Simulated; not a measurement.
## Run report: Ga$_{2}$HN$_{2}$, single-point calculation

Ga$_{2}$HN$_{2}$ (slab, 5 atoms in the cell), computed with DFT, PBE, dispersion d3bj, plane waves, PAW, PAW set soft_1, spin-polarised.

The structure derives from a Materials Project entry. Figures and captions count atoms from 1; the log counts them from 0 in places.

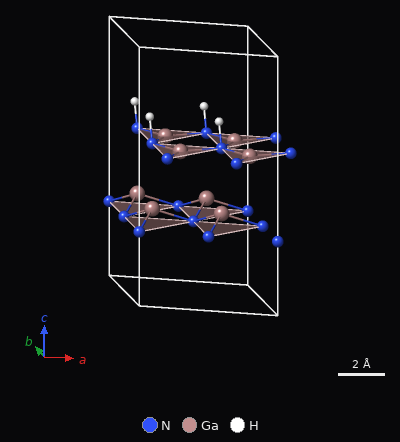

Fig. 1: The input geometry (polyhedral view of the 2 × 2 repeat of the cell, with the vacuum cut short, seen slightly off an axis; polyhedra are completed across the faces of the cell). An atom can appear more than once, as a periodic image.

**Input file**
```yaml
crystal:
  lattice:
    - [3.2165072889, 0.0, 0.0]
    - [-1.6082536444, 2.7855770236, 0.0]
    - [0.0, 0.0, 19.1000974262]
  atoms:
    - { symbol: "N", position: [0.0, 0.0, 0.2094230155] }
    - { symbol: Ga, position: [0.3333333333, 0.6666666667, 0.2437980654] }
    - { symbol: "N", position: [0.3333333333, 0.6666666667, 0.3979088303] }
    - { symbol: Ga, position: [0.6666666667, 0.3333333333, 0.3952208477] }
    - { symbol: H, position: [0.3333333333, 0.8333333333, 0.4553126864], spin: 1.0 }
basis:
  ecutwfc: 420
kpoints:
  mp_grid: { grid: [9, 9, 1] }
hamiltonian:
  xc: pbe
  pseudopotentials: { kind: paw, paw: { folder: soft_1 } }
  dispersion: d3bj
scf:
  occupations: { method: gaussian, width: 0.001 }
output:
  forces: true
  eigenvalues: true
magnetization:
  spin_polarized: true
efield:
  axis: 3
  dipole_correction: true
  ramp_width: 0.04
```

Machine: 1 thread of Arm Neoverse V1, 24 GiB of memory available, shared host.

Command:
```bash
dft run input.yaml --threads 1 --pin off --max-ram 3072MiB --backend cpu --events-out ev --progress --plain --runs-dir out
```

**What the program printed**
```
Engine: dft, aarch64-unknown-linux-gnu
Pseudopotentials: kind: paw
Pseudopotential: N, paw, valence charge 5, recommended cutoff 420 eV (normal), [file]
Pseudopotential: Ga, paw, valence charge 13, recommended cutoff 420 eV (normal), [file]
Pseudopotential: H, paw, valence charge 1, recommended cutoff 420 eV (normal), [file]
Functional definition: PBE
  parameter kappa = 0.804
  parameter beta = 0.06672455060314922
  exchange = pbe_x(kappa = kappa, mu = beta*pi^2/3)
  correlation = pbe_c(beta = beta)
Crystal: 5 atoms, lattice volume = 171.134 Å³
Basis set: ecut = 420 eV, 3423 PW (Γ), exchange–correlation on 48×48×256 points (8 copies of the dense FFT grid, shifted against one another)
Bands: 24, of which v1, the nominal top of the filled ones, is band 19 counted from 1 (18 counted from 0)
Symmetry: 1 space group operations
k-points: 41 of 81 (time reversal used)
Non-local potential: N, projectors of the file, l = 0: 2, l = 1: 2, l = 2: 1
Non-local potential: Ga, projectors of the file, l = 0: 2, l = 1: 2, l = 2: 3, l = 3: 1
Non-local potential: H, projectors of the file, l = 0: 2, l = 1: 1
PAW form: soft (Blöchl's): semilocal exchange-correlation on the pseudo side does not see the compensation charge
PAW one-centre angular grid: N, 110 points (default); XC on 64 Gauss nodes
PAW one-centre angular grid: Ga, 590 points (default); XC on 64 Gauss nodes
PAW one-centre angular grid: H, 110 points (default); XC on 64 Gauss nodes
Initial density: superposition of atomic densities (neutral atoms: chi_scale 0, normalization atom)
Starting moments: Σ|m| = 1 μB on 1 of 5 sites
Initial wavefunctions: pseudopotential atomic-orbital guess
Functional: x = pbe(κ = 0.804, μ = 0.2195149727645171), c = pbe(β = 0.06672455060314922)
SCF iter   1: F=—  HF=-8352.407418 eV  |F-HF|=—  |Δ(HF+E_count)|=         —  Δρ=4.79e-2 (↑4.65e-2 ↓4.79e-2)  dr2=2.81e1  dr2_m=2.81e-1  M=0.111 μB ∫|m|=0.302 μB  β_m=0.30  ethr=3.10e-3  p=-0.000 e·Å  D=-2.13e-7 V/Å  ΔV_dip=0.00 eV  dr2_dipole=5.03e0  V_vac-E_F(+/−)=5.94/5.94 eV  ⟨swp⟩=7.0  Hψ=10477  notcnv=0
efield: sawtooth ramp at fractional position 0.8124 (placed from the atoms, in the widest stretch of the axis that holds none; the zero of the levels goes with the place), width 0.0400; the density the first Hamiltonian is built on has a dipole p = -0.000 e·Å; the dipole correction subtracts the counter field D = -2.13e-7 V/Å, which shifts the + side's vacuum level by +0.00 eV against the − side's; the planar-averaged density in the ramp window peaks in size at 5.7e-7 e/Å³
preconditioner: auto → none  [insulator: Δε(μ)=0.008 eV  Ē_g=15.551 eV  σ=0.001 eV  W_gap=0.50  n_scr=12 (ndim 8)  ℏωp=17.3 eV  f_vac=0.603  D(μ)=13.93/eV (n_scr^D=136)  ε∞_Penn≈2.2]
SCF iter   2: F=—  HF=-8380.915351 eV  |F-HF|=—  |Δ(HF+E_count)|=    2.85e1  Δρ=8.86e-2 (↑8.59e-2 ↓8.86e-2)  dr2=7.25e2  dr2_m=9.26e-2  M=0.333 μB ∫|m|=0.456 μB  β_m=0.30  ethr=3.10e-3  p=0.925 e·Å  D=9.78e-1 V/Å  ΔV_dip=-18.68 eV  dr2_dipole=4.38e2  V_vac-E_F(+/−)=-3.11/15.57 eV  ⟨swp⟩=10.4  Hψ=9124  notcnv=0  defer=152  κ⁻¹=1.0e0(r=1)
SCF iter   3: F=—  HF=-8348.652342 eV  |F-HF|=—  |Δ(HF+E_count)|=    3.23e1  Δρ=1.67e-2 (↑1.67e-2 ↓1.60e-2)  dr2=7.39e0  dr2_m=7.69e-2  M=0.235 μB ∫|m|=0.299 μB  β_m=0.30  ethr=3.10e-3  p=-0.121 e·Å  D=-1.27e-1 V/Å  ΔV_dip=2.43 eV  dr2_dipole=2.94e0  V_vac-E_F(+/−)=8.37/5.96 eV  ⟨swp⟩=4.9  Hψ=7083  notcnv=0  defer=102  κ⁻¹=2.4e-3(r=2)
SCF iter   4: F=—  HF=-8348.132179 eV  |F-HF|=—  |Δ(HF+E_count)|=   5.20e-1  Δρ=1.24e-2 (↑1.08e-2 ↓1.24e-2)  dr2=2.11e0  dr2_m=4.18e-2  M=0.185 μB ∫|m|=0.226 μB  β_m=0.30  ethr=3.10e-3  p=-0.101 e·Å  D=-1.07e-1 V/Å  ΔV_dip=2.04 eV  dr2_dipole=1.03e0  V_vac-E_F(+/−)=7.89/5.87 eV  ⟨swp⟩=3.6  Hψ=3349  notcnv=0  defer=104  κ⁻¹=1.6e-4(r=3)
SCF iter   5: F=—  HF=-8347.989565 eV  |F-HF|=—  |Δ(HF+E_count)|=   1.43e-1  Δρ=8.80e-3 (↑7.23e-3 ↓8.80e-3)  dr2=7.20e-1  dr2_m=2.40e-2  M=0.207 μB ∫|m|=0.231 μB  β_m=0.30  ethr=3.10e-3  p=-0.059 e·Å  D=-6.23e-2 V/Å  ΔV_dip=1.19 eV  dr2_dipole=3.91e-1  V_vac-E_F(+/−)=7.26/6.09 eV  ⟨swp⟩=2.5  Hψ=2598  notcnv=0  defer=104  κ⁻¹=1.5e-5(r=4)
SCF iter   6: F=—  HF=-8347.894598 eV  |F-HF|=—  |Δ(HF+E_count)|=   9.50e-2  Δρ=5.36e-3 (↑4.39e-3 ↓5.36e-3)  dr2=2.49e-1  dr2_m=1.48e-2  M=0.206 μB ∫|m|=0.223 μB  β_m=0.30  ethr=1.95e-3  p=0.015 e·Å  D=1.55e-2 V/Å  ΔV_dip=-0.30 eV  dr2_dipole=1.45e-1  V_vac-E_F(+/−)=5.73/6.05 eV  ⟨swp⟩=2.8  Hψ=2788  notcnv=0  defer=104  κ⁻¹=1.3e-5(r=5)
SCF iter   7: F=—  HF=-8347.861450 eV  |F-HF|=—  |Δ(HF+E_count)|=   3.31e-2  Δρ=2.97e-3 (↑2.97e-3 ↓2.56e-3)  dr2=4.26e-2  dr2_m=9.35e-3  M=0.185 μB ∫|m|=0.200 μB  β_m=1.00  ethr=6.73e-4  p=0.082 e·Å  D=8.66e-2 V/Å  ΔV_dip=-1.65 eV  dr2_dipole=2.82e-2  V_vac-E_F(+/−)=4.45/6.12 eV  ⟨swp⟩=3.0  Hψ=2804  notcnv=0  defer=104
Mixer restart at iter 7: flushing history
spin-set hold released at iteration 7 (site moments contracting): the magnetisation degrees of freedom join the quasi-Newton model from the next iteration; the mixer history was flushed
SCF iter   8: F=—  HF=-8347.912944 eV  |F-HF|=—  |Δ(HF+E_count)|=   5.15e-2  Δρ=4.33e-3 (↑4.33e-3 ↓3.36e-3)  dr2=4.98e-1  dr2_m=2.13e-3  M=0.185 μB ∫|m|=0.193 μB  β_m=1.20  ethr=1.15e-4  p=0.151 e·Å  D=1.60e-1 V/Å  ΔV_dip=-3.05 eV  dr2_dipole=1.71e-1  V_vac-E_F(+/−)=3.70/6.76 eV  ⟨swp⟩=4.7  Hψ=4079  notcnv=0  defer=101  κ⁻¹=1.0e0(r=1)
density mixer auto → broyden: gapped, with few screened modes (density of states about μ 0.72 of a free-electron gas's, 12 screened modes)
SCF iter   9: F=—  HF=-8347.869935 eV  |F-HF|=—  |Δ(HF+E_count)|=   4.30e-2  Δρ=1.05e-3 (↑1.05e-3 ↓1.04e-3)  dr2=7.60e-3  dr2_m=2.75e-4  M=0.185 μB ∫|m|=0.191 μB  β_m=1.20  ethr=1.15e-4  p=0.112 e·Å  D=1.18e-1 V/Å  ΔV_dip=-2.26 eV  dr2_dipole=4.39e-4  V_vac-E_F(+/−)=3.89/6.16 eV  ⟨swp⟩=4.0  Hψ=3269  notcnv=0  defer=102  κ⁻¹=4.5e-3(r=2)
SCF iter  10: F=—  HF=-8347.870720 eV  |F-HF|=—  |Δ(HF+E_count)|=   7.85e-4  Δρ=7.64e-4 (↑7.64e-4 ↓7.37e-4)  dr2=4.20e-3  dr2_m=9.38e-6  M=0.185 μB ∫|m|=0.191 μB  β_m=1.20  ethr=2.06e-5  p=0.122 e·Å  D=1.29e-1 V/Å  ΔV_dip=-2.46 eV  dr2_dipole=2.23e-5  V_vac-E_F(+/−)=3.72/6.18 eV  ⟨swp⟩=2.9  Hψ=3059  notcnv=0  defer=102  κ⁻¹=2.1e-3(r=3)
SCF iter  11: F=—  HF=-8347.871672 eV  |F-HF|=—  |Δ(HF+E_count)|=   9.52e-4  Δρ=4.11e-4 (↑4.11e-4 ↓3.41e-4)  dr2=1.20e-3  dr2_m=2.67e-5  M=0.185 μB ∫|m|=0.192 μB  β_m=1.20  ethr=1.14e-5  p=0.132 e·Å  D=1.40e-1 V/Å  ΔV_dip=-2.67 eV  dr2_dipole=1.26e-6  V_vac-E_F(+/−)=3.46/6.13 eV  ⟨swp⟩=3.3  Hψ=2586  notcnv=0  defer=102  κ⁻¹=4.8e-4(r=4)
SCF iter  12: F=—  HF=-8347.872459 eV  |F-HF|=—  |Δ(HF+E_count)|=   7.87e-4  Δρ=1.54e-4 (↑1.31e-4 ↓1.54e-4)  dr2=1.23e-4  dr2_m=3.21e-6  M=0.185 μB ∫|m|=0.192 μB  β_m=1.20  ethr=3.24e-6  p=0.138 e·Å  D=1.46e-1 V/Å  ΔV_dip=-2.78 eV  dr2_dipole=3.05e-9  V_vac-E_F(+/−)=3.34/6.12 eV  ⟨swp⟩=4.4  Hψ=3080  notcnv=0  defer=103  κ⁻¹=8.5e-5(r=5)
SCF iter  13: F=—  HF=-8347.872560 eV  |F-HF|=—  |Δ(HF+E_count)|=   1.01e-4  Δρ=6.01e-5 (↑5.42e-5 ↓6.01e-5)  dr2=1.84e-5  dr2_m=5.41e-7  M=0.185 μB ∫|m|=0.192 μB  β_m=1.20  ethr=3.33e-7  p=0.139 e·Å  D=1.47e-1 V/Å  ΔV_dip=-2.81 eV  dr2_dipole=2.47e-8  V_vac-E_F(+/−)=3.31/6.12 eV  ⟨swp⟩=4.0  Hψ=3396  notcnv=0  defer=104  κ⁻¹=1.4e-5(r=6)
SCF iter  14: F=—  HF=-8347.872577 eV  |F-HF|=—  |Δ(HF+E_count)|=   1.64e-5  Δρ=2.55e-5 (↑2.55e-5 ↓1.96e-5)  dr2=2.60e-6  dr2_m=1.47e-7  M=0.185 μB ∫|m|=0.192 μB  β_m=1.20  ethr=4.96e-8  p=0.139 e·Å  D=1.47e-1 V/Å  ΔV_dip=-2.81 eV  dr2_dipole=1.77e-7  V_vac-E_F(+/−)=3.31/6.12 eV  ⟨swp⟩=3.8  Hψ=3546  notcnv=0  defer=102  κ⁻¹=1.6e-6(r=7)
SCF iter  15: F=—  HF=-8347.872578 eV  |F-HF|=—  |Δ(HF+E_count)|=   1.44e-6  Δρ=1.01e-5 (↑1.01e-5 ↓9.01e-6)  dr2=4.39e-7  dr2_m=1.25e-8  M=0.185 μB ∫|m|=0.192 μB  β_m=1.20  ethr=7.02e-9  p=0.139 e·Å  D=1.47e-1 V/Å  ΔV_dip=-2.81 eV  dr2_dipole=1.94e-8  V_vac-E_F(+/−)=3.31/6.12 eV  ⟨swp⟩=3.5  Hψ=3291  notcnv=0  defer=104  κ⁻¹=2.3e-7(r=8)
SCF iter  16: F=—  HF=-8347.872578 eV  |F-HF|=—  |Δ(HF+E_count)|=   2.75e-7  Δρ=3.54e-6 (↑3.54e-6 ↓3.37e-6)  dr2=4.81e-8  dr2_m=1.95e-9  M=0.185 μB ∫|m|=0.192 μB  β_m=1.20  ethr=2.70e-10  p=0.139 e·Å  D=1.47e-1 V/Å  ΔV_dip=-2.81 eV  dr2_dipole=3.50e-11  V_vac-E_F(+/−)=3.31/6.12 eV  ⟨swp⟩=13.9  Hψ=11976  notcnv=0  κ⁻¹=9.3e-8(r=8)
SCF iter  17: F=—  HF=-8347.872579 eV  |F-HF|=—  |Δ(HF+E_count)|=   3.79e-8  Δρ=1.48e-6 (↑1.48e-6 ↓1.41e-6)  dr2=6.58e-9  dr2_m=2.44e-10  M=0.185 μB ∫|m|=0.192 μB  β_m=1.20  ethr=1.30e-10  p=0.139 e·Å  D=1.47e-1 V/Å  ΔV_dip=-2.81 eV  dr2_dipole=1.18e-12  V_vac-E_F(+/−)=3.31/6.12 eV  ⟨swp⟩=4.5  Hψ=6150  notcnv=0  κ⁻¹=1.1e-6(r=8)
SCF iter  18: F=-8347.872579 eV  HF=-8347.872579 eV  |F-HF|=1.71e-9  |Δ(HF+E_count)|=   7.84e-9  Δρ=7.20e-7 (↑7.20e-7 ↓6.66e-7)  dr2=2.20e-9  dr2_m=2.32e-11  M=0.185 μB ∫|m|=0.192 μB  ethr=1.78e-11  p=0.139 e·Å  D=1.47e-1 V/Å  ΔV_dip=-2.81 eV  dr2_dipole=1.29e-10  V_vac-E_F(+/−)=3.31/6.12 eV  ⟨swp⟩=3.7  Hψ=4937  notcnv=0
SCF 1 converged in 18 iterations: F = -8347.872579 eV  dr2 = 2.20e-9
  greatest PAW one-centre occupation: 0.996 electrons in one spin orbital (limit 2), on the Ga atom at site 3 (counted from 0), in its partial waves of l = 2
```

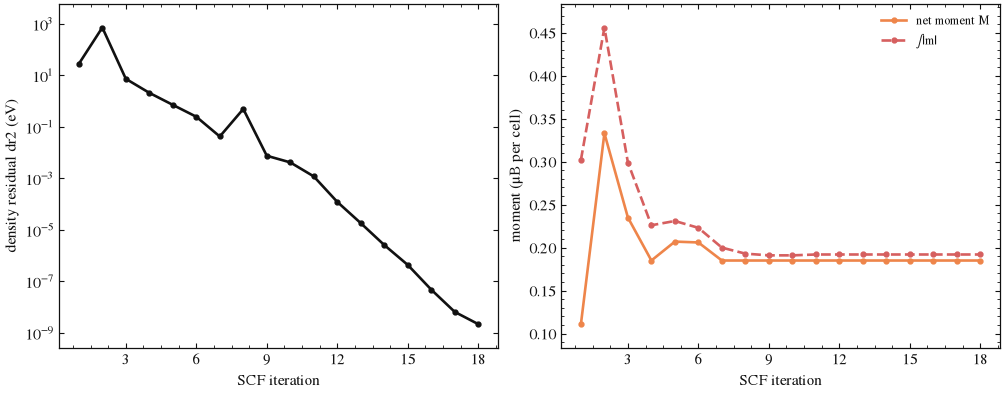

Fig. 2: Convergence of the self-consistent field: density residual dr2 and magnetic moment against the SCF iteration. The residual falls unevenly and jumps up by a factor of two or more 2 times on the way down. The net moment goes from 0.1 to 0.2 μB per cell.

```
this state was not tested for a lower state beside it, because the mixer in use, unlike msr1, does not test its closes by its own steps (another_mixer; see scf.mixing.algorithm and scf.lower_state_search)
SCF converged after 18 iterations
Magnetization: 0.1852 μB (18.5926 up, 18.4074 down)
Absolute magnetization: 0.1923 μB (∫|ρ↑−ρ↓|, with the PAW one-centre terms)
Spin contamination: 0.0008 ħ² per cell (⟨S²⟩ above its minimum at these occupations)
Per-site moments (μB) at R_I (Å): [(0.019411300476724024, 0.8125014162876896), (-0.00016867233492441226, 0.8125014162876896), (0.02284993784252629, 0.5034396130923584), (0.006296067874994583, 0.7526355513569765), (0.00868413107231977, 0.5034396130923584)]
Free energy (F): -8347.872579 eV
Harris-Foulkes:  -8347.872579 eV  (|F-HF|=1.71e-9)
Internal energy: -8347.872572 eV  (E = F + TS)
E sigma→0 (E₀):  -8347.872575 eV
Entropy (-TS):   -0.000007 eV (-0.001 meV/atom)
Fermi energy:    -0.006136 eV
Dipole field:    D = 0.146981 V/Å  (p = 0.139006 e·Å, saw-weighted, corrected)
Work function:   Φ+ = 3.3108 eV   Φ− = 6.1181 eV
Levels:          The Fermi level and band energies are counted from a zero that moves with the ramp; work functions are not
--- Per-component energies (eV) ---
  E_band       = -444.693619
  E_kinetic    = 489.075184
  E_local      = -24909.340967  (includes V_loc(G=0)·N_el)
  E_nonlocal   = -110.485595
  E_hartree    = 12608.634164
  E_xc         = -251.456675
  E_vxc        = -270.234032  (∫ρ·V_xc dr)
  E_paw        = -4243.519178  (= ΣΔE_a)
  E_vpaw       = -862.396805  (= ΣTr[D̂ρ^β])
  E_aug_tail   = 0.000497  (compensation charges beyond the density's cutoff)
  E_efield     = 0.010216  (sawtooth field / dipole correction)
  E_vefield    = 1.419591  (∫n·V_field dr)
  E_ewald      = 8069.837101
  E_disp       = -0.627317  (pairwise vdW)
  E_smearing   = -0.000007  (= −TS)
  E_closure    = 0.000000  (closes the sum)
  Σ components = -8347.872579   (vs F -8347.872579, Δ=0.00e0)
--- Forces (eV/Å), atoms counted from 1 ---
  atom   1  N     -0.01408719    -0.02767075     2.78185318
  atom   2  Ga     0.02417930    -0.17388695    -2.86859709
  atom   3  N     -0.64458823     0.46892481     1.57147245
  atom   4  Ga    -0.06568255     0.54540004    -1.47634293
  atom   5  H      0.70017357    -0.81278063    -0.00841828
  max |Σ_I F_I| component: 3.27e-5 eV/Å
--- Band table (eV; the first three rows and the last of 82) ---
  k-point 0 ↑: bands = ["-20.1660", "-17.2899", "-17.2518", "-16.9024", "-16.8560", "-16.5128", "-15.4712", "-14.3363", "-14.3300", "-14.1868", "-14.1801", "-13.7990", "-9.4615", "-5.1673", "-4.7755", "-4.3666", "-1.8898", "-0.8282", "-0.8186", "0.7611", "1.3303", "3.3404", "4.0586", "5.0030"]
  k-point 1 ↑: bands = ["-20.0669", "-17.2778", "-17.2189", "-16.9242", "-16.8584", "-16.4745", "-15.4208", "-14.3484", "-14.3182", "-14.1887", "-14.1793", "-13.6919", "-9.3452", "-5.9515", "-5.0523", "-4.2438", "-1.6290", "-1.3211", "-1.0088", "0.9271", "1.6993", "3.4631", "4.3005", "5.2233"]
  k-point 2 ↑: bands = ["-19.8182", "-17.2303", "-17.1269", "-16.9745", "-16.8646", "-16.3554", "-15.3273", "-14.3527", "-14.2981", "-14.2082", "-14.1499", "-13.3687", "-9.2116", "-7.2699", "-5.5899", "-4.2364", "-2.7520", "-1.4346", "-0.4977", "0.8546", "2.3504", "3.6292", "4.4740", "5.0128"]
  k-point 40 ↓: bands = ["-19.4114", "-17.0909", "-17.0280", "-16.9357", "-16.8831", "-15.9079", "-15.2454", "-14.3297", "-14.3004", "-14.2239", "-14.0827", "-12.4902", "-9.6408", "-8.4964", "-6.4224", "-5.6338", "-2.6367", "-2.0741", "0.4260", "0.8490", "2.6096", "3.5949", "4.5823", "5.8347"]
```

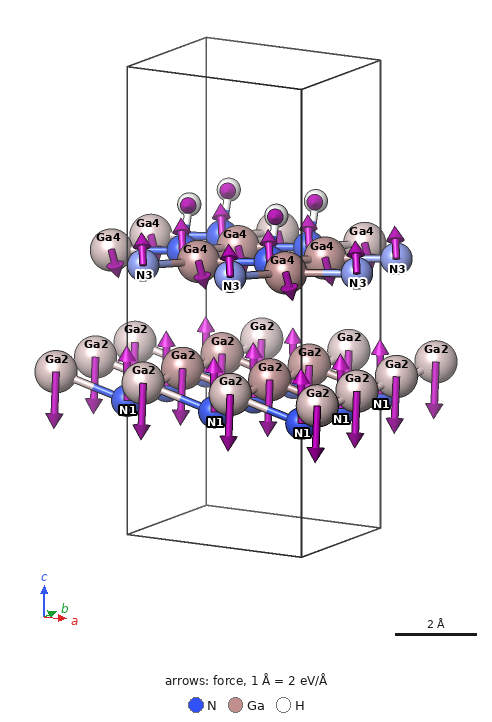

Fig. 3: Forces on the atoms as pink arrows (ball-and-stick view of the 2 × 2 repeat of the cell, with the vacuum cut short, seen slightly off an axis; neighbours outside the cell are drawn fainter; atoms are numbered from 1 in the order of the input). The largest act on Ga2 (2.87 eV/Å); N1 (2.78 eV/Å); N3 (1.76 eV/Å); Ga4 (1.58 eV/Å), among others. The geometry is not a stationary point of this energy.

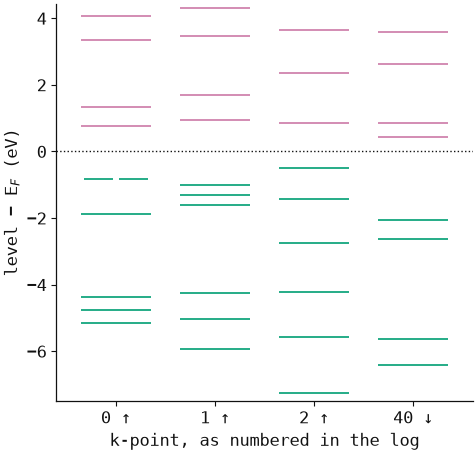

Fig. 4: Kohn–Sham levels near the Fermi level (dotted) at the few k-points that the log prints; levels within 0.02 eV of each other stand side by side. The system is metallic on the full mesh.

**Results in brief**

- outcome: converged
- electrons treated: 37
- free energy: −8347.8726 eV
- Fermi energy: −0.006 eV
- gap on the k-point mesh: none (metallic)
- net moment of the cell: 0.19 μB
- integrated absolute moment: 0.19 μB
- largest force (length of the vector): 2.874 eV/Å
- wall time: 60 s
- peak memory: 0.53 GiB

**Notes**

Settings chosen away from the usual ones: scf.occupations.width set to 0.001 (from 0.05); hamiltonian.dispersion set to d3bj. Notes on the run: the state was not tested for a lower one.
